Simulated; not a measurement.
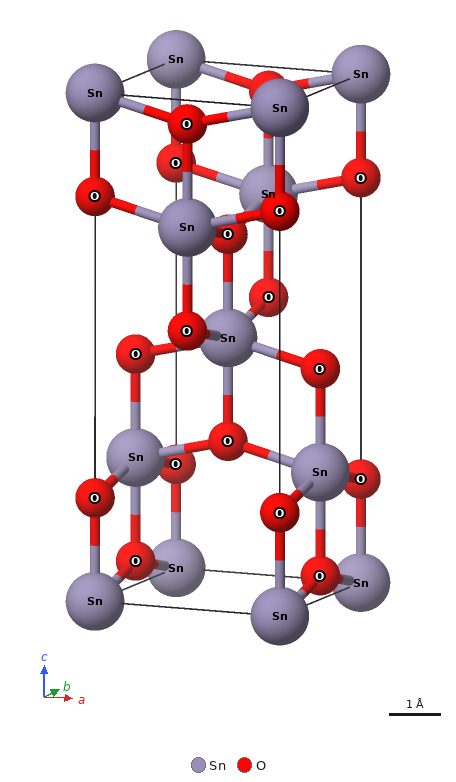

**Figure 1.** The structure (ball-and-stick view of the cell 2 times as large as that of the calculation, set on its symmetry axes, seen slightly off an axis). Near neighbours in the crystal (not all of them lie inside the picture): Sn has 6 O at 2.06 to 2.09 Å; O has 3 Sn at 2.06 to 2.09 Å.

# Single-point calculation, with input and output: SnO₂

SnO₂ (6 atoms in the cell), computed with DFT PBEsol, scalar-relativistic, plane waves, PAW, PAW set soft_1, no spin polarisation.

The structure derives from a Materials Project entry. Figures and captions count atoms from 1; the log counts them from 0 in places.

### Input file
```yaml
crystal:
  lattice:
    - [-2.0000686112, 2.0000686112, 5.1236788559]
    - [2.0000686112, -2.0000686112, 5.1236788559]
    - [2.0000686112, 2.0000686112, -5.1236788559]
  atoms:
    - { symbol: Sn, position: [0.75, 0.25, 0.5] }
    - { symbol: Sn, position: [0.0, 0.0, 0.0] }
    - { symbol: O, position: [0.79652259, 0.79652259, 0.0] }
    - { symbol: O, position: [0.95347741, 0.45347741, 0.5] }
    - { symbol: O, position: [0.20347741, 0.20347741, 0.0] }
    - { symbol: O, position: [0.54652259, 0.04652259, 0.5] }
basis:
  ecutwfc: 420
kpoints:
  mp_grid: { grid: [6, 6, 6] }
hamiltonian:
  xc: pbesol
  pseudopotentials: { kind: paw, paw: { folder: soft_1 } }
scf:
  occupations: { method: gaussian, width: 0.1 }
output:
  forces: true
  stress: true
  eigenvalues: true
```

Run on 4 threads of Intel Xeon (Sapphire Rapids), 32 GiB of memory available, shared host.

Launch command:
```bash
dft run input.yaml --threads 4 --pin off --max-ram 8192MiB --backend cpu --events-out ev --progress --plain --runs-dir out
```

### Log
```
Warning: [file] the record states the generating functional pbe (its physics header spells it `PBE`), which answers neither for hamiltonian.xc's functional nor for the pbesol family's — results may be inconsistent (PPs are generated against a specific XC)
Warning: [file] the record states the generating functional pbe (its physics header spells it `PBE`), which answers neither for hamiltonian.xc's functional nor for the pbesol family's — results may be inconsistent (PPs are generated against a specific XC)
basis.fft_grid_basis auto: the FFT boxes are laid along the combinations [[1, 0, 1], [0, 1, 1], [0, 0, 1]] of the cell's own vectors, 4.000, 4.000 and 5.853 Å long. The dense box has 27×27×40 points. Along the cell's own vectors, as sized, it would have 40×40×40, 2.19 times as many. Of the 16 symmetry operations that the crystal satisfies within crystal.symmetry.tolerance (time reversal apart; of a slab, those that keep its plane) the dense box along the cell's own vectors carries 16, and the one as laid loses 14 of those. basis.fft_grid_basis: typed keeps the cell's own vectors: state it where this run's energies or levels are differenced outside the engine with another run's, or held beside a run that keeps those vectors.
Engine: dft, x86_64-unknown-linux-gnu
Pseudopotentials: kind: paw
Pseudopotential: Sn, paw, valence charge 14, recommended cutoff 420 eV (normal), [file]
Pseudopotential: O, paw, valence charge 6, recommended cutoff 420 eV (normal), [file]
Functional definition: PBEsol
  exchange = pbesol_x
  correlation = pbesol_c
Crystal: 6 atoms, lattice volume = 81.984 Å³
Basis set: ecut = 420 eV, 1605 PW (Γ), FFT grids on a1+a3, a2+a3, a3, exchange–correlation on 54×54×80 points (8 copies of the dense FFT grid, shifted against one another)
Bands: 32, of which v1, the nominal top of the filled ones, is band 26 counted from 1 (25 counted from 0)
Symmetry: 16 space group operations
Space group: I41/amd (ITA 141), of the structure as read, at distance tolerance 4.3e-5 Å
k-points: 30 of 216
Non-local potential: Sn, projectors of the file, l = 0: 2, l = 1: 2, l = 2: 2, l = 3: 1
Non-local potential: O, projectors of the file, l = 0: 2, l = 1: 2, l = 2: 1
PAW form: soft (Blöchl's): semilocal exchange-correlation on the pseudo side does not see the compensation charge
PAW frozen core: Sn, regenerated for the run's functional, and the local potential with it (the file was generated under x = pbe(κ = 0.804, μ = 0.2195149727645171), c = pbe(β = 0.06672455060314922))
PAW frozen core: O, regenerated for the run's functional, and the local potential with it (the file was generated under x = pbe(κ = 0.804, μ = 0.2195149727645171), c = pbe(β = 0.06672455060314922))
PAW one-centre angular grid: Sn, 590 points (default); XC on 64 Gauss nodes
PAW one-centre angular grid: O, 110 points (default); XC on 64 Gauss nodes
Initial density: superposition of atomic densities (chi_scale 0.1, normalization cell, long waves kept (reshape's long-wave potential 0.01 eV rms))
Initial wavefunctions: pseudopotential atomic-orbital guess
Functional: x = pbesol(κ = 0.804, μ = 0.12345679012345678), c = pbesol(β = 0.046)
SCF iter   1: F=—  HF=-14143.437148 eV  |F-HF|=—  |Δ(HF+E_count)|=         —  Δρ=6.58e-2  dr2=2.82e0  ethr=3.10e-3  ⟨swp⟩=5.8  Hψ=4438  notcnv=0  defer=1
preconditioner: auto → Resta (q_TF=auto, 2.529 Å⁻¹)  ε∞=3.3  [insulator: Δε(μ)=1.912 eV  Ē_g=19.627 eV  σ=0.100 eV  W_gap=1.00  n_scr=24 (ndim 8)  ℏωp=29.6 eV  f_vac=0.054  D(μ)=0.00/eV (n_scr^D=0)  ε∞_Penn≈3.3]
SCF iter   2: F=—  HF=-14142.862816 eV  |F-HF|=—  |Δ(HF+E_count)|=   5.74e-1  Δρ=3.28e-2  dr2=4.94e-1  ethr=3.10e-3  ⟨swp⟩=3.0  Hψ=2106  notcnv=0  defer=57
SCF iter   3: F=—  HF=-14142.794121 eV  |F-HF|=—  |Δ(HF+E_count)|=   6.87e-2  Δρ=1.02e-2  dr2=9.45e-2  ethr=9.49e-4  ⟨swp⟩=3.0  Hψ=1743  notcnv=0  defer=27
automatic band count: iteration 3 solves 31 bands in place of 32: the levels show a gap, and the empty bands left out lie too high to hold charge; the band table lists the bands solved (type scf.n_extra_bands for more)
SCF iter   4: F=—  HF=-14142.786071 eV  |F-HF|=—  |Δ(HF+E_count)|=   8.05e-3  Δρ=2.17e-3  dr2=4.18e-3  ethr=1.82e-4  ⟨swp⟩=2.0  Hψ=1261  notcnv=0  defer=27
SCF iter   5: F=—  HF=-14142.789745 eV  |F-HF|=—  |Δ(HF+E_count)|=   3.67e-3  Δρ=7.92e-4  dr2=5.62e-4  ethr=8.05e-6  ⟨swp⟩=2.4  Hψ=1293  notcnv=0  defer=27
SCF iter   6: F=—  HF=-14142.790620 eV  |F-HF|=—  |Δ(HF+E_count)|=   8.75e-4  Δρ=1.54e-4  dr2=1.52e-5  ethr=1.08e-6  ⟨swp⟩=2.0  Hψ=1365  notcnv=0  defer=27
SCF iter   7: F=—  HF=-14142.790647 eV  |F-HF|=—  |Δ(HF+E_count)|=   2.65e-5  Δρ=2.23e-5  dr2=3.55e-7  ethr=2.93e-8  ⟨swp⟩=2.0  Hψ=1410  notcnv=0  defer=27
SCF iter   8: F=-14142.790647 eV  HF=-14142.790647 eV  |F-HF|=1.82e-8  |Δ(HF+E_count)|=   8.50e-7  Δρ=3.84e-6  dr2=1.14e-8  ethr=1.92e-10  ⟨swp⟩=11.3  Hψ=4766  notcnv=0
SCF 1 converged in 8 iterations: F = -14142.790647 eV  dr2 = 1.14e-8
  greatest PAW one-centre occupation: 0.996 electrons in one spin orbital (limit 2), on the Sn atom at site 1 (counted from 0), in its partial waves of l = 2
```

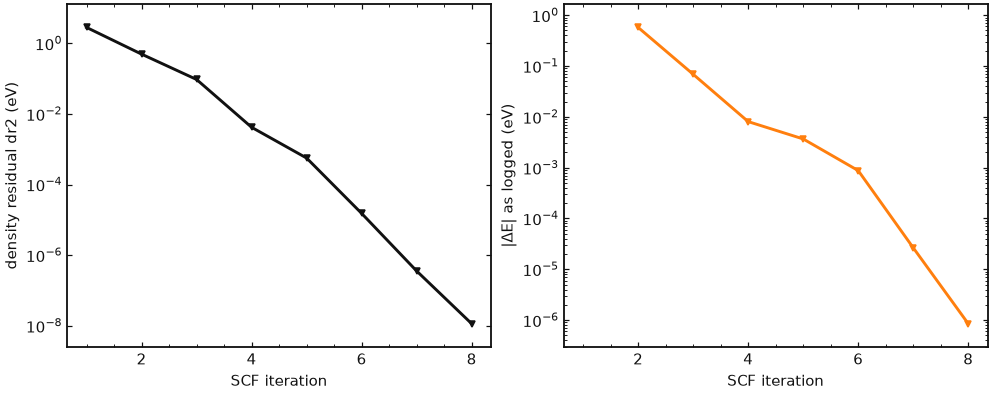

**Figure 2.** Convergence of the self-consistent field: density residual dr2 and size of the energy change against the SCF iteration. The residual falls at every step.

```
SCF converged after 8 iterations
Free energy (F): -14142.790647 eV
Harris-Foulkes:  -14142.790647 eV  (|F-HF|=1.82e-8)
Internal energy: -14142.790647 eV  (E = F + TS)
E sigma→0 (E₀):  -14142.790647 eV
Fermi energy:    7.689980 eV
--- Per-component energies (eV) ---
  E_band       = -224.191117
  E_kinetic    = 1015.131504
  E_local      = -3865.686550  (includes V_loc(G=0)·N_el)
  E_nonlocal   = 506.042347
  E_hartree    = 1737.344095
  E_xc         = -529.833714
  E_vxc        = -521.409600  (∫ρ·V_xc dr)
  E_paw        = -9229.272866  (= ΣΔE_a)
  E_vpaw       = -832.961889  (= ΣTr[D̂ρ^β])
  E_aug_tail   = 0.003874  (compensation charges beyond the density's cutoff)
  E_ewald      = -3777.230168
  E_core_change = 0.710831  (= ΣΔE_core)
  E_smearing   = -0.000000  (= −TS)
  E_closure    = -0.000000  (closes the sum)
  Σ components = -14142.790647   (vs F -14142.790647, Δ=0.00e0)
--- Forces (eV/Å), atoms counted from 1 ---
  atom   1  Sn     0.00000000    -0.00000000     0.00000000
  atom   2  Sn     0.00000000    -0.00000000     0.00000000
  atom   3  O      0.00000000     0.00000000     0.08520593
  atom   4  O     -0.00000000     0.00000000    -0.08520593
  atom   5  O      0.00000000     0.00000000    -0.08520593
  atom   6  O      0.00000000     0.00000000     0.08520593
  max |Σ_I F_I| component: 2.78e-17 eV/Å
--- Stress (GPa, compression-positive) ---
        0.967654       0.000000      -0.000000
        0.000000       0.967654       0.000000
        0.000000      -0.000000      -0.206491
  P = ⅓ Tr σ = 0.5763 GPa (5.763 kbar)
--- Band table (eV; the first three rows and the last of 30) ---
  k-point 0: bands = ["-13.4316", "-13.4168", "-13.2804", "-12.7093", "-12.6142", "-12.6142", "-12.4690", "-12.4549", "-12.4549", "-12.4258", "-11.4422", "-8.7320", "-8.0499", "-7.7827", "1.9271", "2.1273", "2.1273", "2.7774", "3.4485", "3.4485", "5.2073", "5.8623", "6.2427", "6.2427", "6.5251", "6.5251", "8.4695", "12.4052", "16.1536", "16.6019", "16.6885"]
  k-point 1: bands = ["-13.3793", "-13.2963", "-13.1655", "-12.7800", "-12.6211", "-12.5947", "-12.4769", "-12.4736", "-12.4687", "-12.4309", "-11.1083", "-8.9586", "-8.2097", "-8.1280", "0.2211", "2.3043", "2.3095", "2.8136", "3.9434", "4.6929", "5.3024", "5.5556", "5.8307", "6.1360", "6.3121", "6.6612", "9.9861", "12.6242", "16.4940", "16.5608", "16.8216"]
  k-point 2: bands = ["-13.2542", "-13.0031", "-12.9402", "-12.8796", "-12.6477", "-12.5484", "-12.5063", "-12.4902", "-12.4754", "-12.4391", "-10.2895", "-9.4262", "-9.0556", "-8.4885", "-0.8283", "0.5589", "2.5311", "4.0929", "4.6431", "5.0197", "5.2259", "5.4590", "6.1888", "6.2078", "6.4306", "6.8700", "12.3101", "13.4628", "15.0859", "15.4166", "16.3144"]
  k-point 29: bands = ["-13.5928", "-13.5928", "-12.7919", "-12.7919", "-12.6559", "-12.6559", "-12.4474", "-12.4474", "-12.4095", "-12.4095", "-10.5652", "-10.5652", "-7.4841", "-7.4841", "1.7400", "1.7400", "3.3277", "3.3277", "4.0806", "4.0806", "4.1384", "4.1384", "5.8913", "5.8913", "6.6272", "6.6272", "11.1062", "11.1062", "14.4795", "14.4795", "18.7941"]
```

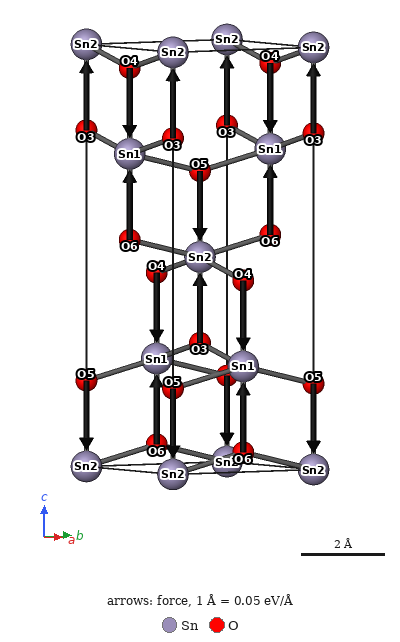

**Figure 3.** Forces on the atoms as black arrows (ball-and-stick view of the cell 2 times as large as that of the calculation, set on its symmetry axes, seen at an oblique angle; atoms are numbered from 1 in the order of the input). The largest act on all 4 O atoms (0.09 eV/Å). The geometry is not a stationary point of this energy.

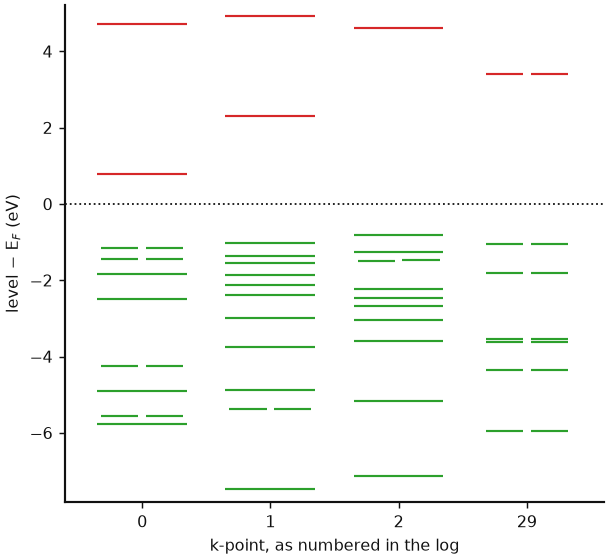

**Figure 4.** Kohn–Sham levels near the Fermi level (dotted) at the few k-points that the log prints; levels within 0.02 eV of each other stand side by side. Among these points the highest filled and lowest empty levels are 1.60 eV apart; the gap on the full mesh, 1.57 eV, has an edge at a point that isn't printed.

### Key numbers

```json
{"quantity": "outcome", "value": "converged"}
{"quantity": "space group (tolerance 0.01 Å)", "value": "I4₁/amd (141)"}
{"quantity": "electrons treated", "value": "52"}
{"quantity": "free energy", "value": "−14142.7906 eV"}
{"quantity": "Fermi energy", "value": "7.690 eV"}
{"quantity": "gap on the k-point mesh", "value": "1.57 eV"}
{"quantity": "pressure", "value": "0.58 GPa"}
{"quantity": "largest force (length of the vector)", "value": "0.085 eV/Å"}
{"quantity": "wall time", "value": "0.94 s (CPU time 3.1 s)"}
{"quantity": "peak memory", "value": "0.46 GiB"}
```

### Remarks

Warnings of the run: the PAW datasets were made with another functional.
